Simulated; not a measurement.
## ZrO2 (Cubic zirconia, Fm-3m): optical mode 3 T2g single part against strain, fitted and tested on a withheld row

The database entry behind the starting cell differs from later determinations by our own check (about 0.5 % short), so it need not match the best structure at ambient conditions.

System: ZrO2 (Cubic zirconia, Fm-3m), 2 O and 1 Zr in the cell. From the study “ZrO2 (Cubic zirconia, Fm-3m) under uniaxial strain along [001]”.

Method: DFT LDA, scalar-relativistic, plane waves, PAW; PAW set soft_1. Settings shared by all rows: cutoff 420 eV, 8×8×8 k-mesh. These are harmonic frequencies at zero temperature: anharmonic shifts, linewidths and thermal expansion are left out. The PAW files were made for PBE; the program adapts parts of them to the functional of the run, but their partial waves stay those of PBE, an approximation that was not tested in this session. Only the zone centre was solved, so an instability at another wavevector cannot show here.

Without the LO-TO term; optical modes are counted from below at rest and tracked from member to member by their patterns, and modes that stay within 0.3 cm⁻¹ of each other stand once; the edges not held and the atoms are relaxed in each cell.

The table, with one value held back:

| strain (%) | optical mode 3 T2g single part (cm⁻¹) |
| --- | --- |
| -4 | 657.6 |
| -3 | ? |
| -2 | 618.3 |
| -1 | 599.2 |
| 0 | 580.3 |
| 1 | 561.6 |
| 2 | 542.8 |
| 3 | 524.2 |
| 4 | 505.3 |

What optical mode 3 T2g single part should the row at strain = -3 % hold? Fit a suitable law to the other rows.

**Law.** A mode that keeps its pattern shifts smoothly with strain, linearly at first; a cubic holds the slope and its change. In symbols, ω = c0 + c1 x + c2 x² + c3 x³, x in %, with optical mode 3 T2g single part in cm⁻¹.

**Fit.** Least squares on 8 rows gives c0 = 580.304, c1 = -18.801, c2 = 0.071918 and c3 = -0.014686.

| strain (%) | computed | fit | computed − fit |
| --- | --- | --- | --- |
| -4 | 657.6 | 657.60 | 0.00 |
| -2 | 618.3 | 618.31 | -0.01 |
| -1 | 599.2 | 599.19 | 0.01 |
| 0 | 580.3 | 580.30 | 0.00 |
| 1 | 561.6 | 561.56 | 0.04 |
| 2 | 542.8 | 542.87 | -0.07 |
| 3 | 524.2 | 524.15 | 0.05 |
| 4 | 505.3 | 505.31 | -0.01 |

At zero strain the mode shifts by -18.8 cm⁻¹, or -3.24 %, for each percent of strain.

**Prediction.** At strain = -3 % the law predicts 637.75 cm⁻¹. The computed value is 637.8 cm⁻¹, within one unit of its last digit of the prediction. The row lies between fitted rows, so this is an interpolation. The miss is of the size of the rounding of the printed values.

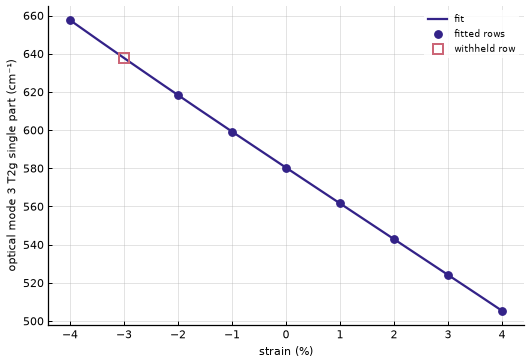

The rows, the fitted law and the withheld row.

Wall times in the study that this comes from, which may hold more runs than are used here (LDA, ZrO2, 3 atoms, k-mesh 8×8×8, cutoff 420 eV), all on 4 threads of Intel Xeon at 2.50GHz (Skylake/Cascade Lake), shared host:

| run | runs | wall time |
| --- | --- | --- |
| cell relaxation | 10 | 5.7 to 20 s each |
| DFPT phonons | 9 | 31 to 95 s each |

[Hosts, paths, dates, database ids (printed as entryN), source tags and the programs' standing remarks are cut or masked in the printed files.]
